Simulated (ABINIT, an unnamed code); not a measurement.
# BaO (Fm-3m): zone-centre phonons, part 2 of 2

Wanted: the vibrations of BaO (Fm-3m) at Γ, by two programs.

ABINIT 10.8.3; DFT LDA, scalar-relativistic, plane waves, PseudoDojo norm-conserving pseudopotentials.

So far. Step 3 (Ground state): The cell stands at -0.47 GPa: the relaxation ran with a smoothed and higher cutoff and on another k mesh. Step 5 (Zone-centre response): The acoustic modes at Γ come out as far as 1.9 cm⁻¹ from zero, where they should vanish, a small numerical error; the Born charges miss their sum rule by 8.2e-4 e, which is good. The relaxed cell has a = 5.452 Å (conventional setting).

The database entry behind the starting cell differs from later determinations by our own check (0.1 to 0.3 % short, probably kX units), so it need not match the best structure at ambient conditions.

### Step 6. Zone-centre analysis

anaddb reads the merged derivatives, imposes the acoustic sum rule and charge neutrality, and adds the LO-TO term along chosen directions.

anaddb.abi

```
ddb_filepath "gamma_DDB"
output_file "anaddb.abo"
outdata_prefix "anaddb"
asr 1
chneut 1
enunit 2
eivec 1
nph1l 1
qph1l 0.0 0.0 0.0 1.0
dieflag 1
nph2l 3
qph2l 
    1.0 0.0 0.0 0.0
    0.0 0.0 1.0 0.0
    1.0 1.0 1.0 0.0
```

mrgddb.in

```
gamma_DDB
merged
2
dfpt_gammao_DS2_DDB
gso_DDB
```

The run is started by

```bash
mrgddb < mrgddb.in > mrgddb.log
OMP_NUM_THREADS=1 anaddb anaddb.abi > anaddb.log
```

anaddb.abo, the main output file:

```text
[banners, grids, parts of the stress and lines that vanish by symmetry left out]
-outvars_anaddb: echo values of input variables ----------------------

 Flags :
[...]
Dielectric Tensor and Effective Charges
[...]
Effective charge tensors after
[...]
Phonon wavevector (reduced coordinates) :  0.00000  0.00000  0.00000
 Phonon energies in Hartree :
[...]
Phonon energies in meV     :
-  0.000000E+00  0.000000E+00  0.000000E+00  1.216045E+01  1.216045E+01
-  1.216045E+01
 Phonon frequencies in cm-1    :
-  0.000000E+00  0.000000E+00  0.000000E+00  9.808067E+01  9.808067E+01
-  9.808067E+01
 Phonon frequencies in Thz     :
-  0.000000E+00  0.000000E+00  0.000000E+00  2.940385E+00  2.940385E+00
-  2.940385E+00
 Phonon energies in Kelvin  :
-  0.000000E+00  0.000000E+00  0.000000E+00  1.411162E+02  1.411162E+02
-  1.411162E+02
[...]
-  1  0.00000000E+00  0.00000000E+00  1.89152262E-03
-     0.00000000E+00  0.00000000E+00  0.00000000E+00
-  2  0.00000000E+00  0.00000000E+00  1.89152010E-03
-     0.00000000E+00  0.00000000E+00  0.00000000E+00
[...]
-  1  0.00000000E+00  1.89152262E-03  0.00000000E+00
-     0.00000000E+00  0.00000000E+00  0.00000000E+00
-  2  0.00000000E+00  1.89152010E-03  0.00000000E+00
-     0.00000000E+00  0.00000000E+00  0.00000000E+00
[...]
-  1  1.89152262E-03  0.00000000E+00  0.00000000E+00
-     0.00000000E+00  0.00000000E+00  0.00000000E+00
-  2  1.89152010E-03  0.00000000E+00  0.00000000E+00
-     0.00000000E+00  0.00000000E+00  0.00000000E+00
[...]
-  1  0.00000000E+00  0.00000000E+00 -6.45631695E-04
-     0.00000000E+00  0.00000000E+00  0.00000000E+00
-  2  0.00000000E+00 -1.57563110E-07  5.54163169E-03
-     0.00000000E+00  0.00000000E+00  0.00000000E+00
[...]
-  1  0.00000000E+00  6.45631695E-04  0.00000000E+00
-     0.00000000E+00  0.00000000E+00  0.00000000E+00
-  2  0.00000000E+00 -5.54163169E-03 -1.57563731E-07
-     0.00000000E+00  0.00000000E+00  0.00000000E+00
[...]
-  1  6.45631695E-04  0.00000000E+00  0.00000000E+00
-     0.00000000E+00  0.00000000E+00  0.00000000E+00
-  2 -5.54163169E-03  0.00000000E+00  0.00000000E+00
-     0.00000000E+00  0.00000000E+00  0.00000000E+00
[...]
-     1          0.000000     0.000000     0.000003     0.000003
-     2          0.000000     0.000003    -0.000000     0.000003
-     3          0.000003    -0.000000    -0.000000     0.000003
-     4          0.000034     0.000088    -3.100433     3.100433
-     5          0.000032     3.100433     0.000088     3.100433
-     6          3.100433    -0.000032     0.000034     3.100433
[...]
-   1     Real    0.0000E+00  0.0000E+00  0.0000E+00  0.0000E+00  0.0000E+00  0.0000E+00  0.0000E+00
[...]
-   2     Real    0.0000E+00  0.0000E+00  0.0000E+00  0.0000E+00  0.0000E+00  0.0000E+00  0.0000E+00
[...]
-   3     Real    0.0000E+00  0.0000E+00  0.0000E+00  0.0000E+00  0.0000E+00  0.0000E+00  0.0000E+00
[...]
-   4     Real    3.5153E-14  2.4189E-13  2.9921E-04  9.2212E-14 -3.2432E-09 -8.5073E-09  2.9921E-04
[...]
-   5     Real    3.1987E-14  2.9921E-04  2.4189E-13  3.0937E-09  8.7962E-14  8.5073E-09  2.9921E-04
[...]
-   6     Real    2.9921E-04  3.1989E-14  3.5151E-14 -3.0938E-09  3.2431E-09 -3.3533E-14  2.9921E-04
[...]
Phonon at Gamma, with non-analyticity in the
[...]
Phonon energies in Hartree :
[...]
Phonon energies in meV     :
-  0.000000E+00  0.000000E+00  0.000000E+00  1.216045E+01  1.216045E+01
-  5.002569E+01
 Phonon frequencies in cm-1    :
-  0.000000E+00  0.000000E+00  0.000000E+00  9.808067E+01  9.808067E+01
-  4.034844E+02
 Phonon frequencies in Thz     :
-  0.000000E+00  0.000000E+00  0.000000E+00  2.940385E+00  2.940385E+00
-  1.209616E+01
 Phonon energies in Kelvin  :
-  0.000000E+00  0.000000E+00  0.000000E+00  1.411162E+02  1.411162E+02
-  5.805240E+02
[...]
-  1  0.00000000E+00  0.00000000E+00  1.89152262E-03
-     0.00000000E+00  0.00000000E+00  0.00000000E+00
-  2  0.00000000E+00  0.00000000E+00  1.89152010E-03
-     0.00000000E+00  0.00000000E+00  0.00000000E+00
[...]
Phonon at Gamma, with non-analyticity in the
[...]
Phonon energies in Hartree :
[...]
Phonon energies in meV     :
-  0.000000E+00  0.000000E+00  0.000000E+00  1.216045E+01  1.216045E+01
-  5.002569E+01
 Phonon frequencies in cm-1    :
-  0.000000E+00  0.000000E+00  0.000000E+00  9.808067E+01  9.808067E+01
-  4.034844E+02
 Phonon frequencies in Thz     :
-  0.000000E+00  0.000000E+00  0.000000E+00  2.940385E+00  2.940385E+00
-  1.209616E+01
 Phonon energies in Kelvin  :
-  0.000000E+00  0.000000E+00  0.000000E+00  1.411162E+02  1.411162E+02
-  5.805240E+02
[...]
Phonon at Gamma, with non-analyticity in the
[...]
Phonon energies in Hartree :
[...]
Phonon energies in meV     :
-  0.000000E+00  0.000000E+00  0.000000E+00  1.216045E+01  1.216045E+01
-  5.002569E+01
 Phonon frequencies in cm-1    :
-  0.000000E+00  0.000000E+00  0.000000E+00  9.808067E+01  9.808067E+01
-  4.034844E+02
 Phonon frequencies in Thz     :
-  0.000000E+00  0.000000E+00  0.000000E+00  2.940385E+00  2.940385E+00
-  1.209616E+01
 Phonon energies in Kelvin  :
-  0.000000E+00  0.000000E+00  0.000000E+00  1.411162E+02  1.411162E+02
-  5.805240E+02
[...]
-  1  3.60426259E-06 -1.89148859E-03 -1.07436979E-05
-     0.00000000E+00  0.00000000E+00  0.00000000E+00
-  2  3.60346298E-06 -1.89148686E-03 -1.07444783E-05
-     0.00000000E+00  0.00000000E+00  0.00000000E+00
[...]
-  1  1.89151721E-03  3.58882005E-06  2.69904520E-06
-     0.00000000E+00  0.00000000E+00  0.00000000E+00
-  2  1.89151548E-03  3.58960971E-06  2.69983605E-06
-     0.00000000E+00  0.00000000E+00  0.00000000E+00
[...]
-  1  8.19448133E-05  4.10008667E-04 -4.91953480E-04
-     0.00000000E+00  0.00000000E+00  0.00000000E+00
-  2 -7.03354526E-04 -3.51921543E-03  4.22256995E-03
-     0.00000000E+00  0.00000000E+00  0.00000000E+00
[...]
-  1  5.20748088E-04 -3.31340334E-04 -1.89407754E-04
-     0.00000000E+00  0.00000000E+00  0.00000000E+00
-  2 -4.46972187E-03  2.84398382E-03  1.62573805E-03
-     0.00000000E+00  0.00000000E+00  0.00000000E+00
[...]
Direction                     Dielectric constant
[...]
0.00000   0.00000   1.00000     73.17919511
   1.00000   1.00000   1.00000     73.17919511
-
```

This step gave:

```yaml
highest_optical_zone_centre_mode_no_lo_to_term: 98.08 cm⁻¹
lowest_optical_zone_centre_mode: 98.08 cm⁻¹
mean_static_dielectric_constant: 73.18
highest_mode_moved_by_the_lo_to_term: 403.5 cm⁻¹
```

No LO-TO term; unit eigenvectors of the mass-weighted matrix, from anaddb's displacements. The modes at Γ (shares of kinetic energy by element, %):

```tsv
mode	frequency (cm⁻¹)	symmetry	Ba %	O %
1	0.0	acoustic	90	10
2	0.0	acoustic	90	10
3	0.0	acoustic	90	10
4	98.1	T1u	10	90
5	98.1	T1u	10	90
6	98.1	T1u	10	90
```

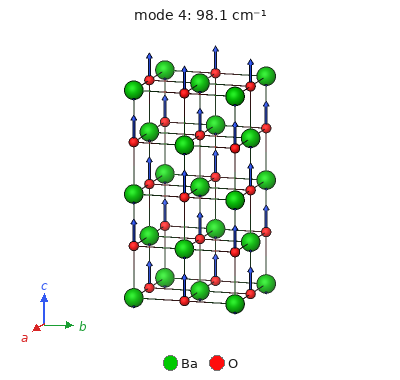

Displacement patterns of mode 4 at Γ; arrows are exaggerated. 1×1×2 conventional cells are drawn. Some periodic images of atoms are drawn too.

Trace of the oscillator strength, degenerate modes summed. Lines of the infrared spectrum (strongest = 100):

```tsv
position (cm⁻¹)	lines merged	IR intensity, relative
98	3	100
```

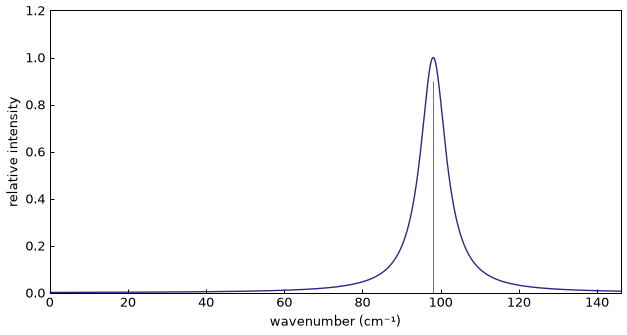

The infrared spectrum, broadened with Lorentzians of width 8 cm⁻¹; bars mark the lines.

Static dielectric tensor (ions relaxed, fixed cell):

```
73.18  0.00  0.00
 0.00 73.18  0.00
 0.00  0.00 73.18
```

The rule moves no optical mode by more than 0.2 cm⁻¹.

### Step 7. The same in the unnamed code

The same cell goes through another code at the same cutoff. The files are of one family, but the unnamed code's library holds files of its own making for some heavy elements, so those for Ba may differ. Its k mesh is centred on Γ.

This step: DFT LDA, scalar-relativistic, plane waves, norm-conserving pseudopotentials of its library (PseudoDojo's, some remade) (unnamed code).

input.yaml

```yaml
crystal:
  lattice:
    - [0.0, 2.7260986741, 2.7260986741]
    - [2.7260986741, 0.0, 2.7260986741]
    - [2.7260986741, 2.7260986741, 0.0]
  atoms:
    - { symbol: Ba, position: [0.0, 0.0, 0.0] }
    - { symbol: O, position: [0.5, 0.5, 0.5] }
kpoints:
  mp_grid: { grid: [8, 8, 8] }
hamiltonian:
  xc: lda
  pseudopotentials: { kind: nc, accuracy: standard }
scf:
  occupations: { method: fixed }
output:
  eigenvalues: true
basis:
  ecutwfc: 979.61
phonons:
  method: dfpt
  dielectric: true
  rigid_motions: translations
```

The run is started by

```bash
dft run input.yaml --threads 2 --pin off --max-ram 4096MiB --backend cpu --events-out ev --progress --plain --runs-dir out
```

The program printed:

```text
Warning: basis.ecutwfc = 979.61 eV is below the records' recommended 1142.878222 eV, and the density's cutoff is lower with it unless basis.ecutrho_ratio is high enough to keep the records' density cutoff: compare with a run at a higher cutoff
Engine: dft, x86_64-unknown-linux-gnu
Pseudopotentials: kind: nc
Pseudopotential: Ba, nc, valence charge 10, recommended cutoff 770 eV (normal), Ba.nc.paw (PseudoDojo's, or run here from an input of PseudoDojo's; its table is named by hamiltonian.pseudopotentials.accuracy)
Pseudopotential: O, nc, valence charge 6, recommended cutoff 1142.878222 eV (normal), O.nc.paw (PseudoDojo's, or run here from an input of PseudoDojo's; its table is named by hamiltonian.pseudopotentials.accuracy)
Functional definition: SPW92
  exchange = slater_x
  correlation = pw_c
Crystal: 2 atoms, lattice volume = 40.519 Å³
Basis set: ecut = 979.61 eV, 2741 PW (Γ), exchange–correlation on 80×80×80 points (8 copies of the dense FFT grid, shifted against one another)
Bands: 12, of which v1, the nominal top of the filled ones, is band 8 counted from 1 (7 counted from 0)
Symmetry: 48 space group operations
k-points: 59 of 512 (irreducible under 8 space group operations, time reversal used)
Non-local potential: Ba, projectors of the file, l = 0: 2, l = 1: 2, l = 2: 2, l = 3: 2
Non-local potential: O, projectors of the file, l = 0: 2, l = 1: 2, l = 2: 1
Initial density: superposition of atomic densities (chi_scale 0.1, normalization cell, long waves kept (reshape's long-wave potential 0.00 eV rms))
Initial wavefunctions: pseudopotential atomic-orbital guess
Functional: x = slater, c = lda
SCF iter   1: F=—  HF=-1216.975211 eV  |F-HF|=—  |Δ(HF+E_count)|=         —  Δρ=9.32e-2  dr2=3.01e0  ethr=3.10e-3  ⟨swp⟩=7.7  Hψ=5177  notcnv=0  defer=102
preconditioner: auto → none  [insulator: Δε(μ)=0.721 eV  Ē_g=12.945 eV  n_scr=14 (ndim 8)  ℏωp=21.8 eV  f_vac=0.000  ε∞_Penn≈3.8]
SCF iter   2: F=—  HF=-1217.116046 eV  |F-HF|=—  |Δ(HF+E_count)|=   1.41e-1  Δρ=8.97e-2  dr2=3.35e0  ethr=3.10e-3  ⟨swp⟩=4.9  Hψ=2363  notcnv=0  defer=113
SCF iter   3: F=—  HF=-1216.347456 eV  |F-HF|=—  |Δ(HF+E_count)|=   7.69e-1  Δρ=1.27e-2  dr2=7.64e-2  ethr=3.10e-3  ⟨swp⟩=3.3  Hψ=1450  notcnv=0  defer=109
SCF iter   4: F=—  HF=-1216.348238 eV  |F-HF|=—  |Δ(HF+E_count)|=   7.82e-4  Δρ=8.02e-3  dr2=3.64e-2  ethr=4.78e-4  ⟨swp⟩=2.9  Hψ=1326  notcnv=0  defer=112
SCF iter   5: F=—  HF=-1216.340515 eV  |F-HF|=—  |Δ(HF+E_count)|=   7.72e-3  Δρ=1.73e-3  dr2=1.81e-3  ethr=2.28e-4  ⟨swp⟩=2.4  Hψ=972  notcnv=0  defer=111
SCF iter   6: F=—  HF=-1216.340076 eV  |F-HF|=—  |Δ(HF+E_count)|=   4.39e-4  Δρ=3.09e-4  dr2=3.31e-5  ethr=1.13e-5  ⟨swp⟩=3.6  Hψ=1331  notcnv=0  defer=114
SCF iter   7: F=—  HF=-1216.340071 eV  |F-HF|=—  |Δ(HF+E_count)|=   4.92e-6  Δρ=1.79e-4  dr2=2.19e-5  ethr=2.07e-7  ⟨swp⟩=2.4  Hψ=1206  notcnv=0  defer=114
SCF iter   8: F=—  HF=-1216.340064 eV  |F-HF|=—  |Δ(HF+E_count)|=   6.93e-6  Δρ=1.83e-5  dr2=2.21e-7  ethr=1.37e-7  ⟨swp⟩=2.1  Hψ=814  notcnv=0  defer=106
SCF iter   9: F=—  HF=-1216.340066 eV  |F-HF|=—  |Δ(HF+E_count)|=   1.88e-6  Δρ=5.57e-6  dr2=1.17e-8  ethr=1.38e-9  ⟨swp⟩=3.0  Hψ=1275  notcnv=0  defer=94
SCF iter  10: F=—  HF=-1216.340066 eV  |F-HF|=—  |Δ(HF+E_count)|=   1.76e-9  Δρ=1.59e-6  dr2=1.27e-9  ethr=7.32e-11  ⟨swp⟩=2.4  Hψ=1152  notcnv=0  defer=94
SCF iter  11: F=—  HF=-1216.340066 eV  |F-HF|=—  |Δ(HF+E_count)|=  2.09e-10  Δρ=4.97e-7  dr2=1.25e-10  ethr=7.93e-12  ⟨swp⟩=2.3  Hψ=920  notcnv=0  defer=94
SCF iter  12: F=-1216.340066 eV  HF=-1216.340066 eV  |F-HF|=4.32e-12  |Δ(HF+E_count)|=  2.02e-11  Δρ=1.06e-7  dr2=4.58e-12  ethr=1.00e-12  ⟨swp⟩=19.2  Hψ=9271  notcnv=0
SCF 1 converged in 12 iterations: F = -1216.340066 eV  dr2 = 4.58e-12
DFPT response loops at Γ: preconditioner auto → none (the input reference at scf.mixing.eps_inf says where Resta's filter doesn't serve); β = 0.50; Broyden in place of MSR1
SCF converged after 12 iterations
Free energy (F): -1216.340066 eV
Harris-Foulkes:  -1216.340066 eV  (|F-HF|=4.32e-12)
Internal energy: -1216.340066 eV  (E = F + TS)
E sigma→0 (E₀):  -1216.340066 eV
Fermi energy:    8.920929 eV
--- Per-component energies (eV) ---
  E_band       = -9.138540
  E_kinetic    = 479.827438
  E_local      = -634.002319  (includes V_loc(G=0)·N_el)
  E_nonlocal   = 37.288793
  E_hartree    = 189.381548
  E_xc         = -292.743107
  E_vxc        = -271.015508  (∫ρ·V_xc dr)
  E_ewald      = -996.092419
  E_smearing   = -0.000000  (= −TS)
  E_closure    = 0.000000  (closes the sum)
  Σ components = -1216.340066   (vs F -1216.340066, Δ=0.00e0)
--- Band table (eV; the first three rows and the last of 59) ---
  k-point 0: bands = [... 4 lower, -1.1967, 8.3166, 8.3166, 8.3166, 12.4893, 13.5782, 13.5782, 13.5782]
  k-point 1: bands = [... 4 lower, -1.2170, 7.9825, 8.1204, 8.1204, 13.1192, 13.3613, 13.8569, 13.8569]
  k-point 2: bands = [... 4 lower, -1.2649, 7.3586, 7.7005, 7.7005, 13.1699, 14.6252, 14.6252, 14.7518]
  k-point 58: bands = [... 4 lower, -1.2526, 7.3384, 8.6604, 8.6604, 13.3235, 13.3235, 16.0430, 18.3163]
--- Phonons (Γ-DFPT): 2 representative perturbations + reference, on 59 of 512 k-points (Σ response iterations 6) ---
  k mesh reduced under 8 symmetry operations, with k and −k counted as one. Each operation leaves every solved perturbation unchanged. A smaller set is not considered because the run solves the response to a homogeneous field
  ASR residual: 1.907e-4 → 0.000e0 eV/Å²; symmetrization residual: 6.767e-8 eV/Å²
  ASR residual per site (eV/Å²): 1.56e-5 1.91e-4
  Γ frequencies (cm⁻¹): 0.00 0.00 0.00 77.30 77.30 77.30
  ε∞ (high-frequency dielectric tensor):
        4.259305    -0.000000    -0.000000
        0.000000     4.259305    -0.000000
        0.000000    -0.000000     4.259305
  ε⁰ (static dielectric tensor: ions relaxed, cell fixed):
      114.299673    -0.000000    -0.000000
       -0.000000   114.299673     0.000000
       -0.000000     0.000000   114.299673
  ε⁰ − ε∞ (ionic part):
      110.040368    -0.000000    -0.000000
       -0.000000   110.040368     0.000000
       -0.000000     0.000000   110.040368
  softest optical mode at Γ: 77.30 cm⁻¹; the repairs (sum rule, projections) moved no ω² at Γ by more than (1.80 cm⁻¹)²
  Born effective charges Z* (e; rows j = field, columns β = displacement):
    site 0:
         2.78532    0.00000   -0.00000
        -0.00000    2.78532   -0.00000
         0.00000    0.00000    2.78532
    site 1:
        -2.78532   -0.00000    0.00000
         0.00000   -2.78532    0.00000
         0.00000   -0.00000   -2.78532
  Z* charge neutrality: 8.428e-6 e pre-enforcement
  k-mesh period / interband length: 30.8 Å / 1.47 Å = 20.94 at k = (0.0000, 0.0000, 0.0000), direct gap 4.173 eV — 14 or more, which is no proof of convergence
  optical modes at Γ without the LO–TO term, one row a degenerate level:
      ω (cm⁻¹)  modes    IR ((D/Å)²/amu)
         77.30      3            37.4715
  optical modes at Γ + LO–TO along q̂ = [1.0000, 0.0000, 0.0000]:
      ω (cm⁻¹)  modes    IR ((D/Å)²/amu)
         77.30      2            24.9810
        400.42      1            12.4905
  optical modes at Γ + LO–TO along q̂ = [0.0000, 1.0000, 0.0000]:
      ω (cm⁻¹)  modes    IR ((D/Å)²/amu)
         77.30      2            24.9810
        400.42      1            12.4905
  optical modes at Γ + LO–TO along q̂ = [0.0000, 0.0000, 1.0000]:
      ω (cm⁻¹)  modes    IR ((D/Å)²/amu)
         77.30      2            24.9810
        400.42      1            12.4905
```

Elapsed: 21 s, on 2 threads; peak memory 0.66 GiB.

Read from the output:

| Item | Value |
| --- | --- |
| gap on the k-mesh | 1.739 eV |
| sum-rule residual before enforcement | 1.91e-4 eV/Å² |
| miss of the charge sum rule | 8.43e-6 e |
| highest optical zone-centre mode (no LO-TO term) | 77.3 cm⁻¹ |
| lowest optical zone-centre mode | 77.3 cm⁻¹ |
| mean high-frequency dielectric constant | 4.259 |
| largest Born charge in size (third of the trace) | 2.785 e |
| mean static dielectric constant | 114.3 |
| highest mode moved by the LO-TO term | 400.4 cm⁻¹ |

Transverse modes. Lines of the infrared spectrum (strongest = 100):

```tsv
position (cm⁻¹)	label	IR intensity ((D/Å)²/amu), degenerate modes summed, relative
77	T1u	100
```

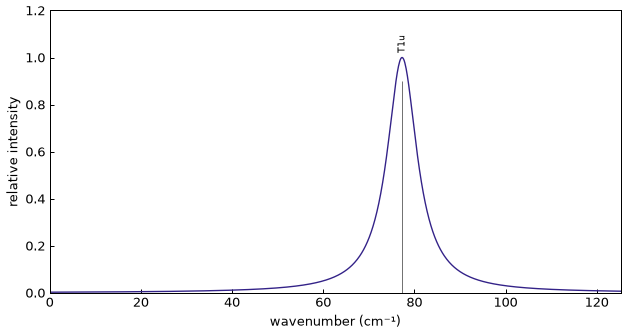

The infrared spectrum, broadened with Lorentzians of width 8 cm⁻¹; bars mark the lines.

### Step 8. The two compared: ABINIT PseudoDojo and the unnamed code, library NC

Worked out from the results:

```
root-mean-square difference : 20.8 cm⁻¹
largest difference          : 20.8 cm⁻¹
```

Optical modes, paired by symmetry label. Frequencies side by side, by row:

```tsv
q (reciprocal lattice)	mode	ABINIT PseudoDojo (cm⁻¹)	unnamed code, library NC (cm⁻¹)
0 0 0	4	98.1	77.3
0 0 0	5	98.1	77.3
0 0 0	6	98.1	77.3
```

The two runs side by side. Further quantities:

```tsv
quantity	ABINIT PseudoDojo	unnamed code, library NC
mean ε∞	4.324	4.259
largest Born charge in size (e; the first before, the second after the charge sum rule)	2.796	2.785
summed IR intensity ((D/Å)²/amu)	37.75	37.47
```

At the zone centre the largest difference (acoustic modes at Γ apart) is 21 % of the highest mode.

### Step 9. Summary of results

```
space group after relaxation                                           : Fm-3m
volume per atom                                                        : 20.3 Å³
highest optical zone-centre mode (no LO-TO term)                       : 98.1 cm⁻¹
highest mode moved by the LO-TO term                                   : 403.5 cm⁻¹
mean high-frequency dielectric constant                                : 4.32
largest Born charge in size (third of the trace)                       : 2.80 e
mean static dielectric constant                                        : 73.2
imaginary optical modes at the zone centre (no q mesh in this session) : none
largest difference from the unnamed code, library NC                             : 20.8 cm⁻¹
```

What this shows: At the LDA level the optical modes of BaO (Fm-3m) at the zone centre (no LO-TO term) lie at 98 cm⁻¹. On other potentials, and in a cell that was not relaxed for them, the second run differs strongly on some modes. The base run prints -0.47 GPa, mostly the error of a finite basis; the relaxation, with a smoothed and higher cutoff, had brought the cell to rest. Along the directions run, the highest mode that the macroscopic field moves lies at 403 cm⁻¹. Lattice motion raises the mean dielectric constant from 4.324 to 73.18. The Born charge of Ba is 2.796 e against a formal charge of +2: displacements drive charge along the bonds, a mark of mixed ionic and covalent bonding and of large LO-TO splittings. The Lyddane-Sachs-Teller relation holds: (ωLO/ωTO)² is 16.92 and ε₀/ε∞ is 16.92. ABINIT PseudoDojo and the unnamed code, library NC differ by 20.8 cm⁻¹ in the root mean square and by 20.8 cm⁻¹ at most, 21.2 % of the highest mode compared (acoustic modes at Γ left out); the two use different potentials, and the cell was not relaxed for the second set. These are harmonic frequencies at zero temperature: anharmonic shifts and linewidths and thermal expansion are left out. Spin-orbit coupling is left out, which can matter for the heavy elements here. The published file for Ba has no f projectors, which tends to make oxide cells too large. The unnamed code warns that the cutoff lies 14 % under the one recommended for these files; agreement at one cutoff is not convergence. The total energies of the two programs lie far apart, so at least one potential file in the unnamed code's library differs from the published one read by the first program.

[Host names and launcher messages were left out of these logs when they were recorded.]

[Logs are printed without paths, hosts, clocks, repeated set-up lines and the standing remarks that a program may print on its own settings, such as how far it seeks lower states.]

[Hosts, paths, dates, database ids (printed as entryN), source tags and the programs' standing remarks are cut or masked in the printed files.]
